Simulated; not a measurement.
## MgO (Fm-3m):Pb_Mg, thermodynamic levels from a 54-atom cell

Aim: at which Fermi levels does Pb_Mg in MgO (Fm-3m) change its charge? The model is a cell of 54 host atoms with 1 Mg taken out and 1 Pb put in.

Main program and level: unnamed code; place-levels on r2SCAN runs: charge-transition levels and formation energies with image-charge correction and potential alignment at the atomic sites; PAW set soft_1.

**What experiment says.**

“Electronic structure of alkaline earth and post-transition metal oxides” (2009, arxiv:0908.1581) quotes from earlier work for MgO, rocksalt (bulk crystal): band gap (literature experimental gap) 7.83 eV [Literature value based on experiment; other listed experimental values range from 7.7 to …].

This is a report of a sequence of runs, with most program output left out.

## 1. The structure

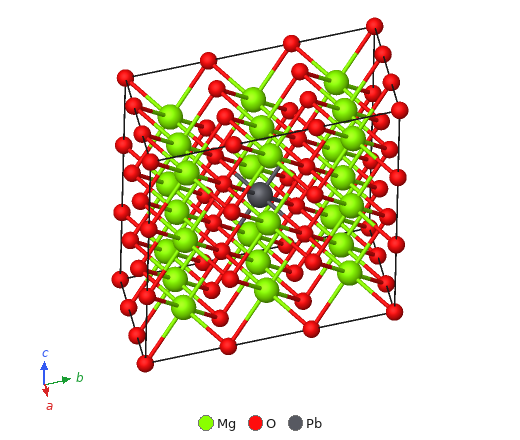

The cell as given, slightly off an axis (magnesium green, oxygen red, lead dark grey). Bonds to atoms that aren't drawn are left out. Some periodic images of atoms are drawn too.

The cell holds 54 atoms: 26 Mg, 27 O and 1 Pb. Its edges and angles: a = 8.925 Å, b = 8.925 Å, c = 8.925 Å, α = 60.0°, β = 60.0°, γ = 60.0°. It derives from MgO (space group Fm-3m). Nearest the centre at fractional (0.667, 0.667, 0.333): Pb51 at 0.00 Å, O28 at 2.10 Å, O44 at 2.10 Å, O32 at 2.10 Å, O34 at 2.10 Å, O46 at 2.10 Å, O50 at 2.10 Å, Mg9 at 2.98 Å.

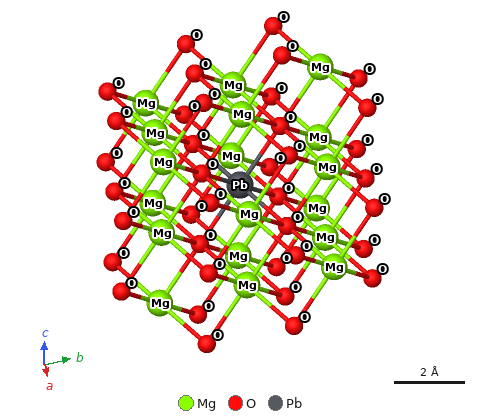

The atoms within 5 Å of the centre.

Screening for the image-charge correction: ε∞ = 3.24, ε0 = 10.37, from a response run on this crystal (DFPT, PBEsol) at that run's own cell.

The cell's shortest repeat is 8.9 Å.

## 2. What was run first

A transition level is the Fermi level at which two charge states cost the same, so each charge needs its own total energy, at its own relaxed structure.

Each atom starts 0.05 Å or so off its site in a random direction: a symmetric start keeps its symmetry, and would miss off-centre moves and Jahn–Teller distortions. Forces are taken at one point at (¼, ¼, ¼). The cell holds 1 electron more than the neutral one, with a uniform background that keeps it neutral on the whole. The electron count is odd, so at least one spin is unpaired; this run locks the moment at 1 μB.

The sampling was tested on the host first: at the k-points planned (1x1x1 shifted 0.25 0.25 0.25) its energy lies 0.020 eV an atom from the dense-mesh value, under the bound of 0.02 eV set for this test; that bounds the host's error, not the defect's.

One of the inputs; charge, spin and start change from state to state.

qm1_M1.relax/input.yaml

```yaml
crystal:
  lattice:
    - [0.0, 6.31124291, 6.31124291]
    - [6.31124291, 0.0, 6.31124291]
    - [6.31124291, 6.31124291, 0.0]
  atoms:
    - { symbol: Mg, position: [0.0, 0.0, 0.0] }
    - { symbol: O, position: [0.16666667, 0.16666667, 0.16666667] }
[... 6 atom lines left out ...]
    - { symbol: Mg, position: [0.0, 0.33333333, 0.33333333] }
[... 3 atom lines left out ...]
    - { symbol: Mg, position: [0.0, 0.66666667, 0.0] }
[... 1 atom line left out ...]
    - { symbol: Mg, position: [0.0, 0.66666667, 0.33333333] }
[... 5 atom lines left out ...]
    - { symbol: Mg, position: [0.33333333, 0.0, 0.33333333] }
[... 6 atom lines left out ...]
    - { symbol: O, position: [0.5, 0.5, 0.5] }
[... 1 atom line left out ...]
    - { symbol: O, position: [0.5, 0.5, 0.83333333] }
[... 1 atom line left out ...]
    - { symbol: O, position: [0.5, 0.83333333, 0.16666667] }
    - { symbol: Mg, position: [0.33333333, 0.66666667, 0.33333333] }
    - { symbol: O, position: [0.5, 0.83333333, 0.5] }
    - { symbol: Mg, position: [0.33333333, 0.66666667, 0.66666667] }
[... 1 atom line left out ...]
    - { symbol: Mg, position: [0.66666667, 0.0, 0.0] }
[... 1 atom line left out ...]
    - { symbol: Mg, position: [0.66666667, 0.0, 0.33333333] }
[... 4 atom lines left out ...]
    - { symbol: O, position: [0.83333333, 0.5, 0.16666667] }
    - { symbol: Mg, position: [0.66666667, 0.33333333, 0.33333333] }
    - { symbol: O, position: [0.83333333, 0.5, 0.5] }
    - { symbol: Mg, position: [0.66666667, 0.33333333, 0.66666667] }
[... 1 atom line left out ...]
    - { symbol: Mg, position: [0.66666667, 0.66666667, 0.0] }
    - { symbol: O, position: [0.83333333, 0.83333333, 0.16666667] }
    - { symbol: Pb, position: [0.66666667, 0.66666667, 0.33333333] }
[... 1 atom line left out ...]
    - { symbol: Mg, position: [0.66666667, 0.66666667, 0.66666667] }
    - { symbol: O, position: [0.83333333, 0.83333333, 0.83333333] }
  host:
    repeats: [3, 3, 3]
    atoms:
      - { symbol: Mg, position: [0.0, 0.0, 0.0] }
      - { symbol: O, position: [0.5, 0.5, 0.5] }
total_charge: -1
basis:
  ecutwfc: 500
  xc_grid: 2
hamiltonian:
  xc: r2scan
  pseudopotentials: { kind: paw, paw: { folder: soft_1 } }
kpoints:
  mp_grid: { grid: [1, 1, 1], shift: [0.25, 0.25, 0.25] }
magnetization:
  spin_polarized: true
  initial_magnetization: 1
  spin_locking: { lock_magnetization: hard }
scf:
  occupations: { method: fixed }
  max_iter: 60
output:
  forces: true
  charged_corrections:
    epsilon: 3.24
    static_epsilon: 10.37
    defect_position: [0.666667, 0.666667, 0.333333]
relax:
  f_tol: 0.02
  max_steps: 80
  random_displacement: { amplitude: 0.05, seed: 6513 }
checkpoint:
  write: "../qm1_M1.relax.run"
  compress: false
  write_wavefunctions: true
  write_every: 100000
```

Started as:

```bash
dft run input.yaml --threads 4 --pin off --max-ram 7536MiB --backend cpu --events-out ev --progress --plain --runs-dir out
```

Defect states can disperse in a cell of this size, so the energy is taken again at a 2×2×2 shifted mesh, on the relaxed structure.

The run of this state that the levels use, under r2SCAN:

qm1_M1.point/input.yaml

```yaml
crystal:
  checkpoint: "../qm1_M1.relax.run"
  host: checkpoint
total_charge: -1
basis:
  ecutwfc: 500
  xc_grid: 2
hamiltonian:
  xc: r2scan
  pseudopotentials: { kind: paw, paw: { folder: soft_1 } }
kpoints:
  mp_grid: { grid: [2, 2, 2], shift: [0.5, 0.5, 0.5] }
magnetization:
  spin_polarized: true
  initial_magnetization: 1
  spin_locking: { lock_magnetization: hard }
scf:
  occupations: { method: fermi_dirac, width: 0.01 }
  max_iter: 60
output:
  forces: true
  eigenvalues: true
  charged_corrections:
    epsilon: 3.24
    static_epsilon: 10.37
    defect_position: [0.666667, 0.666667, 0.333333]
  eigenstates: { localisation: true }
  populations: true
  efg: {}
  band_densities: [{ bands: [v1, v1] }, { bands: [c1, c1] }]
  write_density: true
  write_potential: true
  volumetric_format: npy
  elf: true
checkpoint:
  read: "../qm1_M1.relax.run"
  write: "../qm1_M1.point.run"
  compress: false
  write_wavefunctions: false
  write_every: 100000
```

Relaxations under r2SCAN at one point at (¼, ¼, ¼); times on 4 threads of Arm Neoverse V2, shared host:

| charge | moment (μB) | occupations | outcome | steps | largest displacement against the far atoms (Å) | time |
| --- | --- | --- | --- | --- | --- | --- |
| −1 | 1 | fixed | converged | 10 | 0.28 | 4.7 min |
| 0 | 0 | fixed | converged | 5 | 0.21 | 64 s |
| +1 | 1 | fixed | converged | 5 | 0.13 | 2.2 min |

Single points under r2SCAN at a 2×2×2 shifted mesh; times on 4 threads of Arm Neoverse V2, shared host:

| charge | moment (μB) | occupations | outcome | time |
| --- | --- | --- | --- | --- |
| −1 | 1 | fermi-dirac | converged | 2.4 min |
| 0 | 0 | fermi-dirac | converged | 53 s |
| +1 | 1 | fermi-dirac | converged | 2 min |

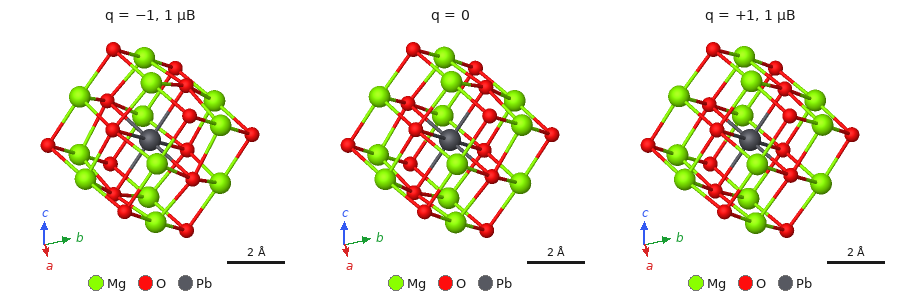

The structures near the centre after relaxation with r2SCAN, by charge.

Distances (Å) from Pb51 to the nearest atoms after relaxation with r2SCAN:

| charge | moment (μB) | 1. | 2. | 3. | 4. | 5. | 6. |
| --- | --- | --- | --- | --- | --- | --- | --- |
| −1 | 1 | O 2.36 | O 2.36 | O 2.36 | O 2.36 | O 2.36 | O 2.36 |
| 0 | 0 | O 2.31 | O 2.31 | O 2.31 | O 2.31 | O 2.31 | O 2.31 |
| +1 | 1 | O 2.24 | O 2.24 | O 2.24 | O 2.24 | O 2.24 | O 2.24 |

## 3. Levels against the band edges, r2SCAN

A charged cell interacts with its images and the background, and its potential has another zero than the host's. place-levels removes the first by a point-charge model, screened by the static dielectric constant since the ions have relaxed around the charge, and the second by comparing potentials at atoms far from the defect.

The host is a run of the defect-free crystal in the same cutoffs, grids and k-points, so that basis and sampling errors cancel in part in the differences. The host is run in a cell of 2 atoms on a matching mesh. Its band edges are searched through the zone by a band path, so the gap is smaller than, or equal to, that on the mesh. Chemical potentials are energies per atom of Mg (hcp) and Pb (fcc), run with the same functional and cutoff.

levels.point.yaml

```yaml
host:
  run: host.point.run
states: [qm1_M1.point.run, q0.point.run, qp1_M1.point.run]
geometry_from:
  qm1_M1.point.run: qm1_M1.relax.run
  q0.point.run: q0.relax.run
  qp1_M1.point.run: qp1_M1.relax.run
chemical_potentials:
  Mg:
    energy: -1926.407918
    dataset: "<sha256 of the dataset>"
  Pb:
    energy: -11922.911313
    dataset: "<sha256 of the dataset>"
epsilon: 3.24
static_epsilon: 10.37
vertical:
  - { from: qm1_M1.point.run, to: qm1_M1.point_neutral.run }
  - { from: qp1_M1.point.run, to: qp1_M1.point_neutral.run }
```

Started as:

```bash
dft place-levels levels.point.yaml -- --threads 4 --pin off --max-ram 7536MiB
```

Wall time 0.24 s (4 threads of Arm Neoverse V2, shared host).

Levels between the charges placed, in eV above the valence top:

|  | gap (eV) | (+1/0) | (0/−1) |
| --- | --- | --- | --- |
| r2SCAN | 5.68 | 2.49 | 6.17 |

Corrections by state:

| charge | moment (μB) | image terms and alignment (eV) | band filling (eV) | ε used | over the lowest of its charge, as the program ranks them, band filling apart (eV) |
| --- | --- | --- | --- | --- | --- |
| +1 | 1.0 | 0.754 | - | 10.37 | 0.000 |
| 0 | 0.0 | 0.000 | - | - | 0.000 |
| −1 | 1.0 | -0.245 | -0.393 | 10.37 | 0.000 |

The charged structures listed were also run neutral, and place-levels reads from each pair, by the potential or the spins, how wide the charge is by which they differ; that can be the carrier of either run.

| charge | rms radius (Å) | spread where it is widest against the cell (Å) | wide from (Å) | reading |
| --- | --- | --- | --- | --- |
| +1 | 2.1 | 1.20 | 1.26 | narrow |
| −1 | 1.7 | 0.97 | 1.26 | narrow |

The neutral runs of these pairs need not share the spin of the lowest neutral state, and very wide values only mean spread over the cell.

From the program's caveats on the states, each cut to its opening words:

- charge +1 (1 μB), 0, −1 (1 μB): its alignment with the host at atomic sites is doubtful: the cell is too small to show whether the defect's potential has decayed: take a larger one
- charge +1 (1 μB), −1 (1 μB): flagged: stability check not made
- charge −1 (1 μB): a band-filling correction moves a carrier to the host's band edge, which changes its energy by -0.393 eV

The host's formation energy from the elements is -2.963 eV per atom; it sets how far the chemical potentials can move.

Limit set by the element alone; other compounds of these elements are not counted. Chemical potentials from the elements' reference states: Mg 0.00 eV, O -5.93 eV, Pb 0.00 eV. Formation energy by charge state (Mg-rich; gap 5.68 eV):

| charge | at valence top (eV) | at conduction bottom (eV) | correction included (eV) |
| --- | --- | --- | --- |
| +1 | 5.29 | 10.97 | 0.75 |
| 0 | 7.78 | 7.78 | 0.00 |
| −1 | 13.96 | 8.28 | -0.64 |

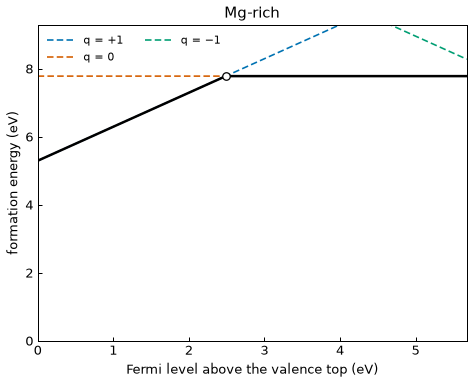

Formation energy against Fermi level; the thick line follows the lowest charge state and circles mark the transition levels.

Limit set by the element alone; other compounds of these elements are not counted. Chemical potentials from the elements' reference states: O 0.00 eV, Mg -5.93 eV, Pb 0.00 eV. Formation energies (O-rich), with the Fermi level at the valence top and at the conduction bottom (gap 5.68 eV):

| charge | at valence top (eV) | at conduction bottom (eV) | correction included (eV) |
| --- | --- | --- | --- |
| +1 | -0.63 | 5.05 | 0.75 |
| 0 | 1.86 | 1.86 | 0.00 |
| −1 | 8.03 | 2.35 | -0.64 |

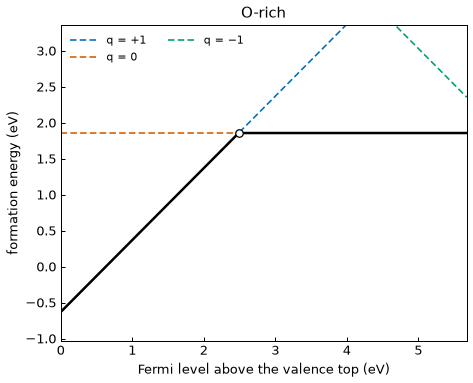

Formation energy against Fermi level; the thick line follows the lowest charge state and circles mark the transition levels.

The charge transition levels (eV, zero at the valence-band top of the host):

|  | conduction bottom | valence top |
| --- | --- | --- |
| Pb_Mg | 5.68 | 0.00 |

|  | level | energy (eV) |
| --- | --- | --- |
| Pb_Mg | (+1/0) | 2.49 |
| Pb_Mg | (0/−1) | 6.17 |

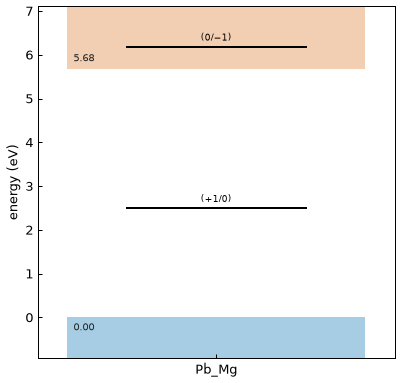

Charge transition levels. Shaded: valence and conduction bands.

## 4. The same at the relaxations' own k-points

The relaxations' own energies give the levels at their sampling, for comparison.

levels.relax_mesh.yaml

```yaml
host:
  run: host.relax.run
states: [qm1_M1.relax.run, q0.relax.run, qp1_M1.relax.run]
chemical_potentials:
  Mg:
    energy: -1926.407918
    dataset: "<sha256 of the dataset>"
  Pb:
    energy: -11922.911313
    dataset: "<sha256 of the dataset>"
```

Started as:

```bash
dft place-levels levels.relax_mesh.yaml -- --threads 4 --pin off --max-ram 7536MiB
```

Run time: 0.07 s. Hardware: 4 threads.

Levels between neighbouring charges, in eV above the valence top:

|  | gap (eV) | (+1/0) | (0/−1) |
| --- | --- | --- | --- |
| one point at (¼, ¼, ¼) | 5.66 | 2.37 | 6.22 |
| a 2×2×2 shifted mesh | 5.68 | 2.49 | 6.17 |

Going from one point at (¼, ¼, ¼) to a 2×2×2 shifted mesh moves the levels that carry no band-filling term by up to 0.12 eV and formation energies against the elements by up to 0.09 eV; band-filling terms, which differ between samplings, are in these energies.

## 5. Results

```yaml
gap_of_the_host: 5.68 eV (r2SCAN)
level_plus_1_over_0: 2.49 eV above the valence top
level_0_minus_1: 6.17 eV above the valence top, past the conduction bottom (6.57 eV above the valence top without the band-filling term)
lowest_of_the_charges_placed_just_above_the_valence_top_0p02_ev: +1
lowest_of_the_charges_placed_just_below_the_conduction_bottom_0p02_ev: 0
lowest_formation_energy_at_mid_gap_of_the_charges_run_mg_rich: 7.78 eV
lowest_formation_energy_at_mid_gap_of_the_charges_run_o_rich: 1.86 eV
```

In words: Of the charges placed (−1, 0 and +1), the lowest changes at 2.49 eV (+1/0) above the valence top, in a gap of 5.68 eV. Charges above +1 were not placed, so these runs say nothing of levels that involve them. States placed: +1 at 1 μB; 0 at 0 μB; −1 at 1 μB. Other spin states or structures, where not listed, weren't placed. The program finds carriers beyond a band edge of the host and adds a band-filling term at charge −1 (-0.39 eV); steps to such a charge show no bound level, and a defect level inside a band would be read the same way. Pb is taken at its element; compounds, which aren't counted here, bound the chemical potentials and would shift these formation energies. Going from one point at (¼, ¼, ¼) to a 2×2×2 shifted mesh moves the levels that carry no band-filling term by up to 0.12 eV and formation energies against the elements by up to 0.09 eV; band-filling terms, which differ between samplings, are in these energies. The program doubts the alignment of potentials for at least one state, a sign that the cell is small. Keep in mind: the images are only 8.9 Å apart; r2SCAN makes the gap too small and tends to spread out bound carriers; where a gas molecule sets a chemical potential or the host's formation energy, its binding is uncorrected; spin–orbit coupling, which can matter with heavy atoms, is left out; force components of up to 0.21 eV/Å remain in a run at the final settings.

Computed beside measured:

| quantity | measured | r2SCAN |
| --- | --- | --- |
| band gap (least gap of the host) (eV) | 7.83 | 5.68 (-2.15 eV) |

Measured values from arxiv:0908.1581 (2009).

**Verdict.** The band gap is off by -2.15 eV: a clear miss. Local and semilocal functionals usually give gaps below the measured ones. Zero-point and thermal motion shift the measured gap.

[Logs are printed without paths, hosts, clocks, repeated set-up lines and the standing remarks that a program may print on its own settings, such as how far it seeks lower states.]

[Hosts, paths, dates, database ids (printed as entryN), source tags and the programs' standing remarks are cut or masked in the printed files.]

[Where a table of states has a column of steps, it counts the stored structures, which are thinned; the runs took as many ionic steps or more.]

[A defect's name tells the site on which it was built; relaxed atoms can leave that site.]

[For some hosts the program warned that the k-mesh of the response run may be too coarse for force constants and the static dielectric constant; such warnings are not shown here.]
